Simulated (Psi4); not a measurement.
# NaBr (SMILES [Na][Br]): a chain of runs

Aim: a structure relaxation (singlet NaBr, r2SCAN/6-31G), then a single-point energy (doublet NaBr+, U-r2SCAN/6-31G), then a structure relaxation (doublet NaBr+, U-r2SCAN/6-31G), then a single-point energy (singlet NaBr, r2SCAN/6-31G) of BrNa. 

The calculation is run with Psi4 1.11.

**The experiment to reproduce.**

Huber and Herzberg, Constants of Diatomic Molecules quotes, for the gas: bond length 2.50204 Å.

The runs below are set against these values where they give the same quantity.

### Step 1. The molecule

NaBr has 2 atoms, charge 0, and is taken as a singlet. As SMILES, `[Na][Br]`. All atoms were displaced at random from a relaxed shape. The run starts from this shape.

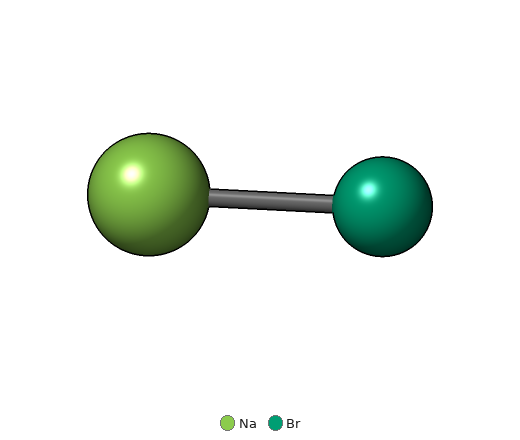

Viewed from a chosen angle; sodium green, bromine teal.

### Step 2. A geometry optimisation at r2SCAN/6-31G (density fitting with def2-universal-jkfit) (run 1)

The input, brna.xyz:

```xyz
2
BrNa
Na     1.021884    -0.370159     0.529353
Br    -1.096630     0.352857    -0.528465
```

The input, run.py:

```python
import psi4

psi4.set_memory(1600000000)
psi4.set_num_threads(1)
psi4.set_output_file('output.dat', False)

with open('brna.xyz') as f:
    atoms = ''.join(f.readlines()[2:])
m = psi4.geometry('0 1\n' + atoms + '')

psi4.set_options(dict(basis='6-31G', df_basis_scf='def2-universal-jkfit'))

e, wfn = psi4.optimize("r2scan", return_wfn=True)
print(f'r2scan energy: {e:.10f} Eh')
print(m.to_string(dtype='xyz', units='Angstrom'))
```

Run with:

```bash
python run.py
```

output.dat:

```text
Psi4 1.11 release

gradient() will perform analytic gradient computation.

   => Loading Basis Set <=

    Name: 6-31G
    Role: ORBITAL
    Keyword: BASIS

         ---------------------------------------------------------
                                   SCF
                              RKS Reference
                        1 Threads,   1525 MiB Core
         ---------------------------------------------------------

  ==> Geometry <==

    Molecular point group: c2v
    Full point group: C_inf_v

    Geometry (in Angstrom), charge = 0, multiplicity = 1:

       Center              X                  Y                   Z               Mass
    ------------   -----------------  -----------------  -----------------  -----------------
         NA           0.000000000000    -0.000000000000     1.917315144120    22.989769282000
         BR           0.000000000000     0.000000000000    -0.558534735331    78.918337600000

  Running in c2v symmetry.

  Rotational constants: A = ************  B =      0.15447  C =      0.15447 [cm^-1]
  Rotational constants: A = ************  B =   4630.89331  C =   4630.89331 [MHz]
  Nuclear repulsion =   82.288198407712699

  Charge       = 0
  Multiplicity = 1
  Electrons    = 46
  Nalpha       = 23
  Nbeta        = 23

  ==> Algorithm <==

  SCF Algorithm Type is DF.
  DIIS enabled.
  MOM disabled.
  Fractional occupation disabled.
  Guess Type is SAD.
  Energy threshold   = 1.00e-08
  Density threshold  = 1.00e-08
  Integral threshold = 1.00e-12

  ==> Primary Basis <==

  Basis Set: 6-31G
    Blend: 6-31G
    Number of shells: 18
    Number of basis functions: 42
    Number of Cartesian functions: 42
    Spherical Harmonics?: false
    Max angular momentum: 2

  ==> DFT Potential <==

   => LibXC <=

    Version 7.1.2

   => Composite Functional: R2SCAN <=

    r2SCAN Meta-GGA XC Functional  (0.1021/acs.jpclett.0c02405)

    Deriv               =              1
    GGA                 =           TRUE
    Meta                =           TRUE

    Exchange Hybrid     =          FALSE
    MP2 Hybrid          =          FALSE

   => Exchange Functionals <=

    1.0000   XC_MGGA_X_R2SCAN

   => Correlation Functionals <=

    1.0000   XC_MGGA_C_R2SCAN

   => LibXC Density Thresholds  <==

    XC_MGGA_C_R2SCAN:  1.00E-15
    XC_MGGA_X_R2SCAN:  1.00E-11

   => Molecular Quadrature <=

    Radial Scheme          =       TREUTLER
    Pruning Scheme         =           NONE
    Nuclear Scheme         =       TREUTLER

    Blocking Scheme        =         OCTREE
    BS radius alpha        =              1
    Pruning alpha          =              1
    Radial Points          =             75
    Spherical Points       =            302
    Total Points           =          43369
    Total Blocks           =            441
    Max Points             =            254
    Max Functions          =             41
    Weights Tolerance      =       1.00E-15

   => Loading Basis Set <=

    Name: DEF2-UNIVERSAL-JKFIT
    Role: JKFIT
    Keyword: DF_BASIS_SCF

  ==> Integral Setup <==

  DFHelper Memory: AOs need 0.009 GiB; user supplied 1.030 GiB.
  SCF_SUBTYPE=INCORE selected. In-core MEM_DF algorithm will be used.
  Using in-core AOs.

  ==> MemDFJK: Density-Fitted J/K Matrices <==

    J tasked:                   Yes
    K tasked:                    No
    wK tasked:                   No
    Memory [MiB]:              1055
    Algorithm:                 Core
    Schwarz Cutoff:           1E-12
    Mask sparsity (%):       2.2676
    Fitting Condition:        1E-10

   => Auxiliary Basis Set <=

  Basis Set: DEF2-UNIVERSAL-JKFIT
    Blend: DEF2-UNIVERSAL-JKFIT
    Number of shells: 94
    Number of basis functions: 508
    Number of Cartesian functions: 508
    Spherical Harmonics?: false
    Max angular momentum: 5

  Cached 100.0% of DFT collocation blocks in 0.087 [GiB].

  Minimum eigenvalue in the overlap matrix is 1.1280480019E-03.
  Reciprocal condition number of the overlap matrix is 2.5598608109E-04.
    Using symmetric orthogonalization.

  ==> Pre-Iterations <==

  SCF Guess: Superposition of Atomic Densities via on-the-fly atomic UHF (no occupation information).

   -------------------------
    Irrep   Nso     Nmo
   -------------------------
     A1        22      22
     A2         2       2
     B1         9       9
     B2         9       9
   -------------------------
    Total      42      42
   -------------------------

  ==> Iterations <==

                           Total Energy        Delta E     RMS |[F,P]|

   @DF-RKS iter SAD: -2734.42821107100281   -2.73443e+03   0.00000e+00
   @DF-RKS iter   1: -2735.64621362777416   -1.21800e+00   6.59987e-02 ADIIS/DIIS
   @DF-RKS iter   2: -2733.87699075718729    1.76922e+00   8.51995e-02 ADIIS/DIIS
   @DF-RKS iter   3: -2736.03355807246817   -2.15657e+00   2.83957e-02 ADIIS/DIIS
   @DF-RKS iter   4: -2736.08124614756480   -4.76881e-02   4.73885e-03 ADIIS/DIIS
   @DF-RKS iter   5: -2736.08316131818401   -1.91517e-03   2.33756e-04 ADIIS/DIIS
   @DF-RKS iter   6: -2736.08317199127578   -1.06731e-05   1.52112e-05 DIIS
   @DF-RKS iter   7: -2736.08317204304512   -5.17693e-08   8.70022e-07 DIIS
   @DF-RKS iter   8: -2736.08317204347304   -4.27917e-10   1.06340e-07 DIIS
   @DF-RKS iter   9: -2736.08317204348532   -1.22782e-11   5.25985e-09 DIIS
  Energy and wave function converged.

  ==> Post-Iterations <==

   Electrons on quadrature grid:
      Ntotal   =   46.0000303324 ; deviation = 3.033e-05

    Orbital Energies [Eh]
    ---------------------

    Doubly Occupied:

[... 26 lines left out ...]
    Nuclear Repulsion Energy =             82.2881984077126987
[... 2 lines left out ...]
    DFT Exchange-Correlation Energy =    -105.8325112252434366
[... 2 lines left out ...]
    Total Energy =                      -2736.0831720434853196
[... 16 lines left out ...]
 Dipole Z            :          0.8074109            2.9134869            3.7208977
[... 106 lines left out ...]
	Measures of convergence in internal coordinates in au.
[... 78 lines left out ...]
    Weights Tolerance      =       1.00E-15
[... 56 lines left out ...]
   @DF-RKS iter   1: -2736.08396779657323   -1.46335e-03   8.86055e-05 DIIS
[... 2 lines left out ...]
   @DF-RKS iter   4: -2736.08397035305006   -6.77874e-08   7.09291e-07 DIIS
[... 2 lines left out ...]
   @DF-RKS iter   7: -2736.08397035335838   -2.27374e-12   4.76816e-10 DIIS
[... 13 lines left out ...]
  @DF-RKS Final Energy: -2736.08397035335838
[... 5 lines left out ...]
    Two-Electron Energy =                1264.0065802125934624
[... 2 lines left out ...]
    VV10 Nonlocal Energy =                  0.0000000000000000
[... 16 lines left out ...]
 Dipole Y            :          0.0000000           -0.0000000           -0.0000000
[... 74 lines left out ...]
	                                 ==> Convergence Check <==
[... 8 lines left out ...]
	  Convergence Criteria     1.00e-06 *    3.00e-04 *             o    1.20e-03 *             o
[... 88 lines left out ...]
   @DF-RKS iter   0: -2736.08305640862727   -2.73608e+03   1.17382e-03
[... 2 lines left out ...]
   @DF-RKS iter   3: -2736.08407320753167   -1.02802e-07   1.00468e-05 DIIS
[... 2 lines left out ...]
   @DF-RKS iter   6: -2736.08407323358279   -4.54747e-12   8.33179e-09 DIIS
[... 13 lines left out ...]
  @DF-RKS Final Energy: -2736.08407323358279
[... 5 lines left out ...]
    Two-Electron Energy =                1263.0037639595850578
[... 2 lines left out ...]
    VV10 Nonlocal Energy =                  0.0000000000000000
[... 16 lines left out ...]
 Dipole Y            :          0.0000000            0.0000000            0.0000000
[... 74 lines left out ...]
	                                 ==> Convergence Check <==
[... 8 lines left out ...]
	  Convergence Criteria     1.00e-06 *    3.00e-04 *             o    1.20e-03 *             o
[... 82 lines left out ...]
   @DF-RKS iter   0: -2736.08390086524241   -2.73608e+03   1.71436e-04
[... 2 lines left out ...]
   @DF-RKS iter   3: -2736.08407105115703   -8.98126e-10   1.23928e-06 DIIS
[... 2 lines left out ...]
   @DF-RKS iter   6: -2736.08407105152764    0.00000e+00   6.24732e-10 DIIS
[... 13 lines left out ...]
  @DF-RKS Final Energy: -2736.08407105152764
[... 5 lines left out ...]
    Two-Electron Energy =                1262.8572527949229425
[... 2 lines left out ...]
    VV10 Nonlocal Energy =                  0.0000000000000000
[... 16 lines left out ...]
 Dipole Y            :          0.0000000            0.0000000            0.0000000
[... 74 lines left out ...]
	                                 ==> Convergence Check <==
[... 8 lines left out ...]
	  Convergence Criteria     1.00e-06 *    3.00e-04 *             o    1.20e-03 *             o
[... 55 lines left out ...]
  Cached 100.0% of DFT collocation blocks in 0.087 [GiB].

  Minimum eigenvalue in the overlap matrix is 1.1295843167E-03.
  Reciprocal condition number of the overlap matrix is 2.5789420195E-04.
    Using symmetric orthogonalization.

  ==> Iterations <==

                           Total Energy        Delta E     RMS |[F,P]|

   @DF-RKS iter   0: -2736.08404439353626   -2.73608e+03   2.56772e-05
   @DF-RKS iter   1: -2736.08407034895254   -2.59554e-05   8.72204e-07 DIIS
   @DF-RKS iter   2: -2736.08407034917445   -2.21917e-10   3.56340e-07 DIIS
   @DF-RKS iter   3: -2736.08407034919219   -1.77351e-11   1.76507e-07 DIIS
   @DF-RKS iter   4: -2736.08407034919946   -7.27596e-12   9.13591e-09 DIIS
  Energy and wave function converged.

  ==> Post-Iterations <==

   Electrons on quadrature grid:
      Ntotal   =   46.0000105656 ; deviation = 1.057e-05

    Orbital Energies [Eh]
    ---------------------

    Doubly Occupied:

       1A1  -482.056367     2A1   -62.146182     3A1   -55.929800
       1B2   -55.929059     1B1   -55.929059     4A1   -38.304585
       5A1    -8.488596     6A1    -6.288758     2B1    -6.285445
[... 4 lines of this table left out ...]
       5B2    -0.189964     5B1    -0.189964

    Virtual:

      13A1    -0.068506     6B2     0.004539     6B1     0.004539
      14A1     0.030640    15A1     0.091381     7B2     0.122816
       7B1     0.122816    16A1     0.181004    17A1     0.390072
       8B1     0.422101     8B2     0.422101    18A1     0.503235
      19A1     3.518013     9B2     3.967375     9B1     3.967375
      20A1     3.970386     2A2     3.970566    21A1     3.973653
      22A1    68.401214

    Final Occupation by Irrep:
             A1    A2    B1    B2
    DOCC [    12,    1,    5,    5 ]
    NA   [    12,    1,    5,    5 ]
    NB   [    12,    1,    5,    5 ]

  @DF-RKS Final Energy: -2736.08407034919946

   => Energetics <=

    Nuclear Repulsion Energy =             79.1235533891938303
    One-Electron Energy =               -3972.2207802145103415
    Two-Electron Energy =                1262.8353152584716099
    DFT Exchange-Correlation Energy =    -105.8221587823546628
    Empirical Dispersion Energy =           0.0000000000000000
    VV10 Nonlocal Energy =                  0.0000000000000000
    Total Energy =                      -2736.0840703491994645

Computation Completed

Properties will be evaluated at   0.000000,   0.000000,   0.000000 [a0]

Properties computed using the SCF density matrix

 Multipole Moments:

 ------------------------------------------------------------------------------------
     Multipole            Electronic (a.u.)      Nuclear  (a.u.)        Total (a.u.)
 ------------------------------------------------------------------------------------

 L = 1.  Multiply by 2.5417464519 to convert [e a0] to [Debye]
 Dipole X            :          0.0000000           -0.0000000           -0.0000000
 Dipole Y            :          0.0000000            0.0000000            0.0000000
 Dipole Z            :          0.8266784            3.0300154            3.8566938
 Magnitude           :                                                    3.8566938

 ------------------------------------------------------------------------------------

	total time  =          1 seconds =       0.02 minutes

         ------------------------------------------------------------
                                   SCF GRAD
         ------------------------------------------------------------

  ==> Geometry <==

    Molecular point group: c2v
    Full point group: C_inf_v

    Geometry (in Angstrom), charge = 0, multiplicity = 1:

       Center              X                  Y                   Z               Mass
    ------------   -----------------  -----------------  -----------------  -----------------
         NA          -0.000000000000     0.000000000000     1.994000550170    22.989769282000
         BR           0.000000000000     0.000000000000    -0.580874027389    78.918337600000

  Nuclear repulsion =   79.123553389193830

   => Molecular Quadrature <=

    Radial Scheme          =       TREUTLER
    Pruning Scheme         =           NONE
    Nuclear Scheme         =       TREUTLER

    Blocking Scheme        =         OCTREE
    BS radius alpha        =              1
    Pruning alpha          =              1
    Radial Points          =             75
    Spherical Points       =            302
    Total Points           =          43378
    Total Blocks           =            440
    Max Points             =            255
    Max Functions          =             41
    Weights Tolerance      =       1.00E-15

  -Total Gradient:
     Atom            X                  Y                   Z
    ------   -----------------  -----------------  -----------------
       1        0.000000000000     0.000000000000     0.000958659727
       2        0.000000000000    -0.000000000000     0.000983756879

	total time  =          1 seconds =       0.02 minutes

    			-----------------------------------------

    			 OPTKING 3.0: for geometry optimizations

    			        with contributions from

    			-----------------------------------------

	                            ===> Fragment 1 <==

	 Z (Atomic Numbers)          Masses                          Geom
	      11.000000            22.989769         -0.00000000  0.00000000  3.76811493
	      35.000000            78.918338          0.00000000  0.00000000 -1.09769283

	 - Coordinate -           - BOHR/RAD -       - ANG/DEG -
	 R(1,2)           =         4.865808           2.574875

	        --- Internal Coordinate Step in ANG or DEG, aJ/ANG or AJ/DEG ---
	-------------------------------------------------------------------------------
	           Coordinate      Previous         Force          Change          New
	           ----------      --------        ------          ------        ------
	               R(1,2)       2.57487        0.00010        0.00011       2.57498
	-------------------------------------------------------------------------------

	                                 ==> Convergence Check <==

	Measures of convergence in internal coordinates in au.

	Criteria marked as inactive (o), active & met (*), and active & unmet ( ).

	----------------------------------------------------------------------------------------------
	   Step    Total Energy     Delta E     Max Force     RMS Force      Max Disp      RMS Disp
	----------------------------------------------------------------------------------------------
	  Convergence Criteria     1.00e-06 *    3.00e-04 *             o    1.20e-03 *             o
	----------------------------------------------------------------------------------------------
	     5   -2736.08407035    7.02e-07 *    1.25e-05 *    1.25e-05 o    2.07e-04 *    2.07e-04 o  ~
	----------------------------------------------------------------------------------------------

Next Geometry in Ang
	Fragment 1 (Ang)

	   Na  -0.0000000000   0.0000000000   1.9940553396
	   Br   0.0000000000   0.0000000000  -0.5809288168

    Final optimized geometry and variables:
    Molecular point group: c2v
    Full point group: C_inf_v

    Geometry (in Angstrom), charge = 0, multiplicity = 1:

    NA           0.000000000000     0.000000000000     1.994000550170
    BR           0.000000000000    -0.000000000000    -0.580874027389

[set-up sections that repeat, and orbital energies of the middle runs, are left out above]
```

Standard output:

```text
Optimizer: Optimization complete!
r2scan energy: -2736.0840703492 Eh
2
0 1 BrNa
Na                    0.000000000000     0.000000000000     1.994000550170
Br                    0.000000000000     0.000000000000    -0.580874027389
```

Run time: 14 s. Hardware: 1 thread of Intel Xeon at 2.60GHz (Ice Lake), shared host; peak memory 0.33 GiB.

Steps, from the record of the run:

```tsv
step	energy from the first frame kept (eV)	largest force (eV/Å)
0	0.0000	0.6305
1	-0.0217	0.2551
2	-0.0245	0.0789
3	-0.0245	0.0542
4	-0.0244	0.0506
```

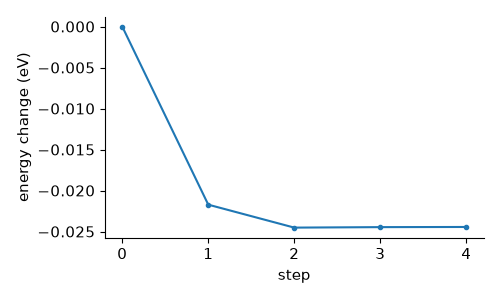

Energy along the run.

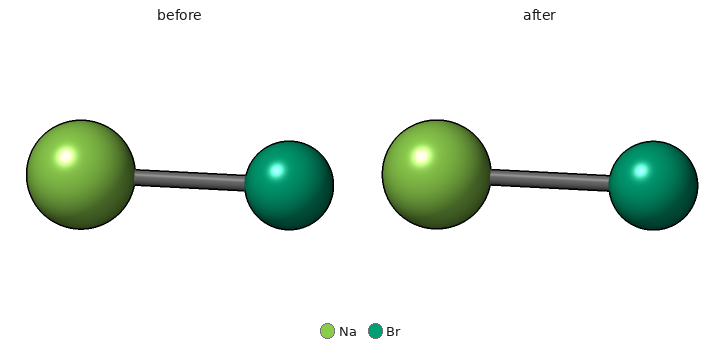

Before and after, at one scale.

After the run. Bond lengths: Na1–Br2 2.575 Å.

### Step 3. The doublet cation: a single-point energy at U-r2SCAN/6-31G (density fitting with def2-universal-jkfit) (run 2)

The input, job.py:

```python
import psi4

psi4.set_memory(1600000000)
psi4.set_num_threads(1)
psi4.core.set_output_file('output.dat', False)

mol = psi4.geometry("""
1 2
Na     2.05508094    -0.74181766     1.06224718
Br    -2.10845247     0.67913166    -1.01669155
units au
""")

psi4.set_options(dict(basis='6-31G', reference='uks', df_basis_scf='def2-universal-jkfit'))

result, w = psi4.energy('r2scan', return_wfn=True)
print(f'total energy {result:.8f} hartree = {result * 27.211386:.5f} eV')
```

Run with:

```bash
python job.py
```

output.dat (excerpt; [...] marks lines left out):

```text
[...]
  Running in c2v symmetry.
[...]
  Nuclear repulsion =   79.123539149547028
[...]
  Multiplicity = 2
[...]
  Nalpha       = 23
  Nbeta        = 22
[...]
    Number of basis functions: 42
[...]
   @DF-UKS iter   1: -2735.49920692124078   -1.07913e+00   6.11809e-02 ADIIS/DIIS
[...]
   @DF-UKS iter   7: -2735.76185488979627   -2.43426e-09   7.57327e-08 DIIS
[...]
   @S^2 Observed:                7.504695123E-01
[...]
    Orbital Energies [Eh]
    ---------------------
    Alpha Occupied:
       1A1  -482.399295     2A1   -62.488129     1B2   -56.277328
       3A1   -56.269790     1B1   -56.269208     4A1   -38.516167
       5A1    -8.831737     2B2    -6.644802     6A1    -6.623963
       2B1    -6.621199     7A1    -2.713633     3B2    -2.709198
       1A2    -2.707092     8A1    -2.691941     3B1    -2.691881
       9A1    -2.441083    10A1    -1.361964     4B2    -1.361535
       4B1    -1.361083    11A1    -0.961809     5B2    -0.547980
      12A1    -0.512409     5B1    -0.494000
    Alpha Virtual:
      13A1    -0.211315     6B2    -0.135033     6B1    -0.131946
[...]
  @DF-UKS Final Energy: -2735.76185488979627
   => Energetics <=
    Nuclear Repulsion Energy =             79.1235391495470282
    One-Electron Energy =               -3958.0843630746371673
    Two-Electron Energy =                1248.7688003702255628
    DFT Exchange-Correlation Energy =    -105.5698313349319051
    Empirical Dispersion Energy =           0.0000000000000000
    VV10 Nonlocal Energy =                  0.0000000000000000
    Total Energy =                      -2735.7618548897962683
  UHF NO Occupations:
  HONO-2 :    5 B1 1.9999283
  HONO-1 :   12 A1 1.9998835
[...]
 Multipole Moments:
 ------------------------------------------------------------------------------------
     Multipole            Electronic (a.u.)      Nuclear  (a.u.)        Total (a.u.)
 ------------------------------------------------------------------------------------
 L = 1.  Multiply by 2.5417464519 to convert [e a0] to [Debye]
 Dipole X            :          0.0000000            0.0000000            0.0000000
 Dipole Y            :          0.0000000           -0.0000000           -0.0000000
 Dipole Z            :          0.3732572            3.0300159            3.4032731
 Magnitude           :                                                    3.4032731
[...]
```

The script printed:

```text
total energy -2735.76185489 hartree = -74443.87184 eV
```

Wall time 3.6 s (1 thread of Intel Xeon at 2.60GHz (Ice Lake), shared host); peak memory 0.31 GiB.

[end of part 1 of 2]
